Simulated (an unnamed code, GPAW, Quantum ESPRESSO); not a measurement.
# Angle-resolved view of monolayer LiC12, part 4 of 8

Aim: the bands that angle-resolved photoemission would see on monolayer LiC12, and the vacuum level.

unnamed code, Quantum ESPRESSO 7.5 and GPAW 26.7.0; DFT, LDA, plane-wave PAW, default files, scalar-relativistic (the session's first sound run).

So far, work function, upper face (eV): step 3 (relaxing the atoms) 3.63; step 4 (bands by layer) 3.63.

### Step 5. Quantum ESPRESSO: self-consistent run

This step: DFT, LDA, plane waves, ultrasoft GBRV pseudopotentials, scalar-relativistic (Quantum ESPRESSO 7.5).

The main run's cell is run in Quantum ESPRESSO, with other potentials, to see which digits hang on the program.

Input file scf.in:

```
&control
  calculation = 'scf'
  prefix = 'pes'
  outdir = './tmp'
  pseudo_dir = './pp'
  tprnfor = .true.
/
&system
  ibrav = 0
  nat = 13
  ntyp = 2
  ecutwfc = 40.0
  ecutrho = 200.0
  occupations = 'smearing'
  nbnd = 37
  smearing = 'fd'
  degauss = 0.00367
/
&electrons
  conv_thr = 7.8e-08
  mixing_beta = 0.3
  electron_maxstep = 120
  mixing_mode = 'local-TF'
/
ATOMIC_SPECIES
C 12.0110 c_lda_v1.2.uspp.F.UPF
Li 6.9400 li_lda_v1.4.uspp.F.UPF
CELL_PARAMETERS angstrom
 4.251004061 -0.000000000 -0.000000000
 -2.125502031 3.681477509 -0.000000000
 -0.000000000 -0.000000000 18.716847361
ATOMIC_POSITIONS crystal
C 1.000000000 0.333346975 0.593711527
C 0.333346975 -0.000000000 0.593711527
C 0.666653026 0.666653026 0.593711527
C 1.000000000 0.666653026 0.593711527
C 0.666653026 -0.000000000 0.593711527
C 0.333346975 0.333346975 0.593711527
Li -0.000000000 0.000000000 0.500000000
C 1.000000000 0.666653026 0.406288473
C 0.666653026 0.000000000 0.406288473
C 0.333346975 0.333346975 0.406288473
C 1.000000000 0.333346975 0.406288473
C 0.333346975 0.000000000 0.406288473
C 0.666653026 0.666653026 0.406288473
K_POINTS automatic
12 12 1 0 0 0
```

Run with:

```
OMP_NUM_THREADS=1 mpirun -n 4 pw.x -nk 4 -in scf.in > scf.out
```

Log:

```text
Program PWSCF v.7.5 starts

     This program is part of the open-source Quantum ESPRESSO suite
     for quantum simulation of materials; please cite
         "P. Giannozzi et al., J. Phys.:Condens. Matter 21 395502 (2009);
         "P. Giannozzi et al., J. Phys.:Condens. Matter 29 465901 (2017);
         "P. Giannozzi et al., J. Chem. Phys. 152 154105 (2020);
          URL
     in publications or presentations arising from this work. More details at

     Parallel version (MPI & OpenMP), running on       4 processor cores
     Number of MPI processes:                 4
     Threads/MPI process:                     1

     MPI processes distributed on     1 nodes
     324578 MiB available memory on the printing compute node when the environment starts

     Current dimensions of program PWSCF are:
     Max number of different atomic species (ntypx) = 10
     Max number of k-points (npk) =  40000
     Max angular momentum in pseudopotentials (lmaxx) =  4
     Message from routine setup:
     using ibrav=0 with symmetry is DISCOURAGED, use correct ibrav instead

     K-points division:     npool     =       4
     Subspace diagonalization in iterative solution of the eigenvalue problem:
     a serial algorithm will be used

     G-vector sticks info
     --------------------
     sticks:   dense  smooth     PW     G-vecs:    dense   smooth      PW
     Sum         889     721    211                94323    67487   10691

     Using Slab Decomposition

     bravais-lattice index     =            0
     lattice parameter (alat)  =       8.0332  a.u.
     unit-cell volume          =    1976.7101 (a.u.)^3
     number of atoms/cell      =           13
     number of atomic types    =            2
     number of electrons       =        51.00
     number of Kohn-Sham states=           37
     kinetic-energy cutoff     =      40.0000  Ry
     charge density cutoff     =     200.0000  Ry
     scf convergence threshold =      7.8E-08
     mixing beta               =       0.3000
     number of iterations used =            8  local-TF  mixing
     Exchange-correlation=  SLA  PZ   NOGX NOGC
                           (   1   1   0   0   0   0   0)

     celldm(1)=   8.033233  celldm(2)=   0.000000  celldm(3)=   0.000000
     celldm(4)=   0.000000  celldm(5)=   0.000000  celldm(6)=   0.000000

     crystal axes: (cart. coord. in units of alat)
               a(1) = (   1.000000  -0.000000  -0.000000 )
               a(2) = (  -0.500000   0.866025  -0.000000 )
               a(3) = (  -0.000000  -0.000000   4.402924 )

     reciprocal axes: (cart. coord. in units 2 pi/alat)
               b(1) = (  1.000000  0.577350  0.000000 )
               b(2) = (  0.000000  1.154701  0.000000 )
               b(3) = (  0.000000  0.000000  0.227122 )

     PseudoPot. # 1 for C  read from file:
     ./pp/c_lda_v1.2.uspp.F.UPF
     Pseudo is Ultrasoft + core correction, Zval =  4.0
     Generated by new atomic code, or converted to UPF format
     Using radial grid of  721 points,  4 beta functions with:
                l(1) =   0
                l(2) =   0
                l(3) =   1
                l(4) =   1
     Q(r) pseudized with  8 coefficients,  rinner =    1.100   1.100   1.100

     PseudoPot. # 2 for Li read from file:
     ./pp/li_lda_v1.4.uspp.F.UPF
     Pseudo is Ultrasoft, Zval =  3.0
     Generated by new atomic code, or converted to UPF format
     Using radial grid of  751 points,  5 beta functions with:
                l(1) =   0
                l(2) =   0
                l(3) =   0
                l(4) =   1
                l(5) =   1
     Q(r) pseudized with 10 coefficients,  rinner =    1.150   1.150   1.150

     atomic species   valence    mass     pseudopotential
     C                 4.00    12.01100     C ( 1.00)
     Li                3.00     6.94000     Li( 1.00)

     24 Sym. Ops., with inversion, found

   Cartesian axes

     site n.     atom                  positions (alat units)
         1        C      tau(   1) = (   0.8333265   0.2886869   2.6140667  )
         2        C      tau(   2) = (   0.3333470  -0.0000000   2.6140667  )
         3        C      tau(   3) = (   0.3333265   0.5773385   2.6140667  )
         4        C      tau(   4) = (   0.6666735   0.5773385   2.6140667  )
         5        C      tau(   5) = (   0.6666530  -0.0000000   2.6140667  )
         6        C      tau(   6) = (   0.1666735   0.2886869   2.6140667  )
         7        Li     tau(   7) = (  -0.0000000   0.0000000   2.2014619  )
         8        C      tau(   8) = (   0.6666735   0.5773385   1.7888572  )
         9        C      tau(   9) = (   0.6666530   0.0000000   1.7888572  )
        10        C      tau(  10) = (   0.1666735   0.2886869   1.7888572  )
        11        C      tau(  11) = (   0.8333265   0.2886869   1.7888572  )
        12        C      tau(  12) = (   0.3333470   0.0000000   1.7888572  )
        13        C      tau(  13) = (   0.3333265   0.5773385   1.7888572  )

     number of k points=    19  Fermi-Dirac smearing, width (Ry)=  0.0037
                       cart. coord. in units 2pi/alat
        k(    1) = (   0.0000000   0.0000000   0.0000000), wk =   0.0138889
        k(    2) = (   0.0000000   0.0962250   0.0000000), wk =   0.0833333
        k(    3) = (   0.0000000   0.1924501   0.0000000), wk =   0.0833333
        k(    4) = (   0.0000000   0.2886751   0.0000000), wk =   0.0833333
        k(    5) = (   0.0000000   0.3849002   0.0000000), wk =   0.0833333
        k(    6) = (   0.0000000   0.4811252   0.0000000), wk =   0.0833333
        k(    7) = (   0.0000000  -0.5773503   0.0000000), wk =   0.0416667
        k(    8) = (   0.0833333   0.1443376   0.0000000), wk =   0.0833333
        k(    9) = (   0.0833333   0.2405626   0.0000000), wk =   0.1666667
        k(   10) = (   0.0833333   0.3367877   0.0000000), wk =   0.1666667
        k(   11) = (   0.0833333   0.4330127   0.0000000), wk =   0.1666667
        k(   12) = (   0.0833333   0.5292377   0.0000000), wk =   0.1666667
        k(   13) = (   0.1666667   0.2886751   0.0000000), wk =   0.0833333
        k(   14) = (   0.1666667   0.3849002   0.0000000), wk =   0.1666667
        k(   15) = (   0.1666667   0.4811252   0.0000000), wk =   0.1666667
        k(   16) = (   0.1666667   0.5773503   0.0000000), wk =   0.0833333
        k(   17) = (   0.2500000   0.4330127   0.0000000), wk =   0.0833333
        k(   18) = (   0.2500000   0.5292377   0.0000000), wk =   0.1666667
        k(   19) = (   0.3333333   0.5773503   0.0000000), wk =   0.0277778

     Dense  grid:    94323 G-vectors     FFT dimensions: (  40,  40, 160)

[...]

     total energy              =    -152.65012066 Ry
     estimated scf accuracy    <       0.00002901 Ry

     iteration # 12     ecut=    40.00 Ry     beta= 0.30
     Davidson diagonalization with overlap
     ethr =  5.69E-08,  avg # of iterations = 10.9

     negative rho (up, down):  4.190E-04 0.000E+00

     total energy              =    -152.65012394 Ry
     estimated scf accuracy    <       0.00002113 Ry

     iteration # 13     ecut=    40.00 Ry     beta= 0.30
     Davidson diagonalization with overlap
     ethr =  4.14E-08,  avg # of iterations =  5.9

     negative rho (up, down):  4.075E-04 0.000E+00

     total energy              =    -152.65012841 Ry
     estimated scf accuracy    <       0.00000029 Ry

     iteration # 14     ecut=    40.00 Ry     beta= 0.30
     Davidson diagonalization with overlap
     ethr =  5.76E-10,  avg # of iterations =  2.2

     negative rho (up, down):  4.318E-04 0.000E+00

     total energy              =    -152.65012866 Ry
     estimated scf accuracy    <       0.00000014 Ry

     iteration # 15     ecut=    40.00 Ry     beta= 0.30
     Davidson diagonalization with overlap
     ethr =  2.69E-10,  avg # of iterations =  2.0

     negative rho (up, down):  4.478E-04 0.000E+00

     End of self-consistent calculation

          k = 0.0000 0.0000 0.0000 (  8357 PWs)   bands (ev):

   -45.5845 -19.8186 -19.7356 -12.9193 -12.9193 -12.8045 -12.8045 -12.7178
   -12.7178 -12.6364 -12.6364 -11.1736 -11.1273 -10.9745 -10.9199  -8.6081
    -7.8539  -3.3193  -3.3193  -3.3040  -3.3040  -1.2119  -1.2119  -0.7100
    -0.7100  -0.2581  -0.2581  -0.0625  -0.0625   3.0428   3.8334   4.3350
     5.6653   5.9215   7.9283   7.9283   8.0800

          k = 0.0000 0.0962 0.0000 (  8386 PWs)   bands (ev):

   -45.5845 -19.7639 -19.6808 -13.6235 -13.5281 -13.3367 -13.2299 -12.6395
   -12.5666 -12.2108 -12.1221 -10.7924 -10.7783 -10.5697 -10.5210  -8.5434
    -7.7877  -3.5411  -3.5233  -3.4439  -3.4273  -1.8587  -1.7302  -1.0159
    -0.8815  -0.2250  -0.0682   0.5276   0.6794   3.1106   3.9085   4.4091
     5.7326   5.9970   7.9620   8.0581   8.1544

          k = 0.0000 0.1925 0.0000 (  8402 PWs)   bands (ev):

   -45.5844 -19.5999 -19.5167 -14.5792 -14.4889 -13.7503 -13.6396 -12.8990
   -12.8438 -11.5292 -11.4465 -10.1376 -10.1222  -9.6284  -9.5882  -8.3492
    -7.5896  -4.1439  -4.1203  -3.8066  -3.7855  -2.7856  -2.3141  -1.9575
    -1.4695   0.2458   0.8836   0.9968   1.6213   3.3120   4.1336   4.6305
     5.9303   6.2231   8.0694   8.1601   8.3661

          k = 0.0000 0.2887 0.0000 (  8448 PWs)   bands (ev):

   -45.5843 -19.3273 -19.2439 -15.5180 -15.4289 -14.0748 -13.9603 -13.1900
   -13.1429 -10.7608 -10.6853  -9.3867  -9.3615  -8.5966  -8.5578  -8.0249
    -7.2616  -4.9955  -4.9648  -4.3748  -4.3459  -3.7419  -2.9263  -2.7804
    -1.9319   0.5338   1.2729   1.9547   2.6659   3.6405   4.5080   4.9967
     6.2452   6.5992   7.9938   8.3447   8.3540

          k = 0.0000 0.3849 0.0000 (  8450 PWs)   bands (ev):

[...]
6.6013   7.1241   7.2705   8.1587   8.3029

          k = 0.0000 0.4811 0.0000 (  8466 PWs)   bands (ev):

[...]
6.3771   6.9383   7.3368   7.4484   7.4608

          k = 0.0000-0.5774 0.0000 (  8450 PWs)   bands (ev):

[...]
6.2443   6.4973   6.5263   6.9117   7.0404

          k = 0.0833 0.1443 0.0000 (  8412 PWs)   bands (ev):

[...]
5.8651   6.1477   7.9978   8.0852   8.2989

          k = 0.0833 0.2406 0.0000 (  8426 PWs)   bands (ev):

[...]
6.1225   6.4487   8.0675   8.1420   8.4329

          k = 0.0833 0.3368 0.0000 (  8444 PWs)   bands (ev):

[...]
6.4811   6.8987   7.6403   8.2501   8.2740

          k = 0.0833 0.4330 0.0000 (  8458 PWs)   bands (ev):

[...]
6.6094   7.1902   7.4384   7.4934   7.7950

          k = 0.0833 0.5292 0.0000 (  8444 PWs)   bands (ev):

[...]
6.1746   6.6471   6.7320   7.0295   7.1871

          k = 0.1667 0.2887 0.0000 (  8428 PWs)   bands (ev):

[...]
6.4307   6.8231   8.0163   8.0266   8.0495

          k = 0.1667 0.3849 0.0000 (  8479 PWs)   bands (ev):

[...]
6.7960   7.2906   7.3418   7.6212   7.9539

          k = 0.1667 0.4811 0.0000 (  8473 PWs)   bands (ev):

[...]
6.4612   6.5201   7.0067   7.3178   7.4958

          k = 0.1667 0.5774 0.0000 (  8452 PWs)   bands (ev):

[...]
5.8716   6.7308   6.7729   7.0742   7.1369

          k = 0.2500 0.4330 0.0000 (  8464 PWs)   bands (ev):

[...]
6.5476   6.7563   7.0510   7.0925   7.5463

          k = 0.2500 0.5292 0.0000 (  8443 PWs)   bands (ev):

   -45.5842 -17.8178 -17.7415 -17.1745 -17.0830 -16.5384 -16.4405 -10.9970
   -10.9334  -9.8966  -9.8379  -8.8146  -8.7603  -6.5249  -6.4493  -6.3667
    -6.3261  -6.2349  -5.8585  -5.8141  -5.5529  -5.5099  -4.9054  -4.7625
    -4.0800   2.9188   3.6107   4.0782   4.7067   5.2381   5.3694   5.8812
     6.1203   6.6213   6.7822   7.0892   7.4061

          k = 0.3333 0.5774 0.0000 (  8460 PWs)   bands (ev):

   -45.5842 -17.3120 -17.2962 -17.1849 -17.1849 -17.0600 -17.0600  -9.9549
    -9.9549  -9.8791  -9.8791  -9.8616  -9.8362  -6.1759  -6.1759  -6.1197
    -6.1197  -6.0787  -6.0585  -5.6675  -5.6675  -5.5260  -5.0337  -4.7308
    -4.7308   4.0041   4.0041   4.3342   4.7102   4.7651   4.7651   5.7792
     5.7792   6.5698   7.3763   7.3766   7.3806

     the Fermi energy is     0.7799 ev

!    total energy              =    -152.65012869 Ry
     estimated scf accuracy    <       0.00000001 Ry
     smearing contrib. (-TS)   =      -0.00117765 Ry
     internal energy E=F+TS    =    -152.64895104 Ry

     The total energy is F=E-TS. E is the sum of the following terms:
     one-electron contribution =   -1601.95569155 Ry
     hartree contribution      =     810.74937491 Ry
     xc contribution           =     -47.00913404 Ry
     ewald contribution        =     685.56649963 Ry

     convergence has been achieved in  15 iterations

     negative rho (up, down):  4.478E-04 0.000E+00

     Forces acting on atoms (cartesian axes, Ry/au):

     atom    1 type  1   force =     0.00008932   -0.00015470    0.00175073
     atom    2 type  1   force =    -0.00017863   -0.00000000    0.00175073
     atom    3 type  1   force =     0.00008932    0.00015470    0.00175073
     atom    4 type  1   force =    -0.00008932    0.00015470    0.00175073
     atom    5 type  1   force =     0.00017863    0.00000000    0.00175073
     atom    6 type  1   force =    -0.00008932   -0.00015470    0.00175073
     atom    7 type  2   force =    -0.00000000   -0.00000000    0.00000000
     atom    8 type  1   force =    -0.00008932    0.00015470   -0.00175073
     atom    9 type  1   force =     0.00017863    0.00000000   -0.00175073
     atom   10 type  1   force =    -0.00008932   -0.00015470   -0.00175073
     atom   11 type  1   force =     0.00008932   -0.00015470   -0.00175073
     atom   12 type  1   force =    -0.00017863   -0.00000000   -0.00175073
     atom   13 type  1   force =     0.00008932    0.00015470   -0.00175073

     Total force =     0.006096     Total SCF correction =     0.000162

     XML data file, charge density, pseudopotentials, collected wavefunctions

     Called by init_run:

     Called by electrons:

     Called by c_bands:

     Called by *egterg:

     Called by h_psi:

     General routines

     Parallel routines

=------------------------------------------------------------------------------=
   JOB DONE.
=------------------------------------------------------------------------------=
```

Hardware: 4 MPI ranks of Intel Xeon Platinum 8488C (Sapphire Rapids), shared host.

This step gave:

```
free energy  : -2076.9108 eV
Fermi energy : 0.7799 eV
```

### Step 6. Quantum ESPRESSO: planar potential

pp.x writes the bare plus Hartree potential and average.x takes its planar mean, whose flat part in the vacuum is the vacuum level.

Input file pp.in:

```
&inputpp
  prefix = 'pes'
  outdir = './tmp'
  filplot = 'v.dat'
  plot_num = 11
/
```

Input file average.in:

```
1
v.dat
1.0
400
3
3.779
```

Run with:

```
OMP_NUM_THREADS=1 pp.x -in pp.in > pp.out
OMP_NUM_THREADS=1 average.x < average.in > average.out
```

Log:

```text
[banner, memory and clock lines left out]
Program POST-PROC v.7.5 starts

          URL

     ./tmp/pes.save/

     IMPORTANT: XC functional enforced from input :
     Exchange-correlation= PZ
                           (   1   1   0   0   0   0   0)
     Any further DFT definition will be discarded
     Please, verify this is what you really want

     G-vector sticks info

     negative rho (up, down):  4.478E-04 0.000E+00

     Calling punch_plot, plot_num =  11
     Writing data to file  v.dat
     Message from routine chdens:
     namelist plot not found or invalid, exiting
```

This step gave:

```
work function, upper face : 3.639 eV
work function, lower face : 3.639 eV
```

From the Fermi level. The planar mean, electrostatic potential by z:

```csv
z (Å),"planar mean, electrostatic potential (eV)"
0,3.64
2,3.64
4,3.64
6,3.36
8,-15.4
10,0.129
12,0.123
14,3.64
16,3.64
18,3.64
```

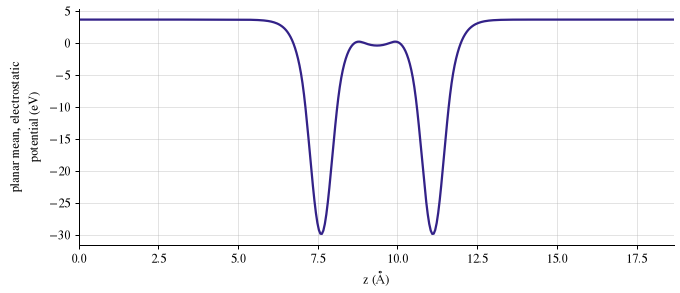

Planar mean, electrostatic potential, plotted against z.

(Part 4 of 8 ends here.)

[Logs are printed without paths, hosts, clocks, repeated set-up lines and the standing remarks that a program may print on its own settings, such as how far it seeks lower states.]

[Hosts, paths, dates, database ids (printed as entryN), source tags and the programs' standing remarks are cut or masked in the printed files.]

[Maps of the electrostatic potential energy from the unnamed code leave out the sawtooth potential of an applied field or a dipole correction, so their vacuum need not be flat; work functions include it.]
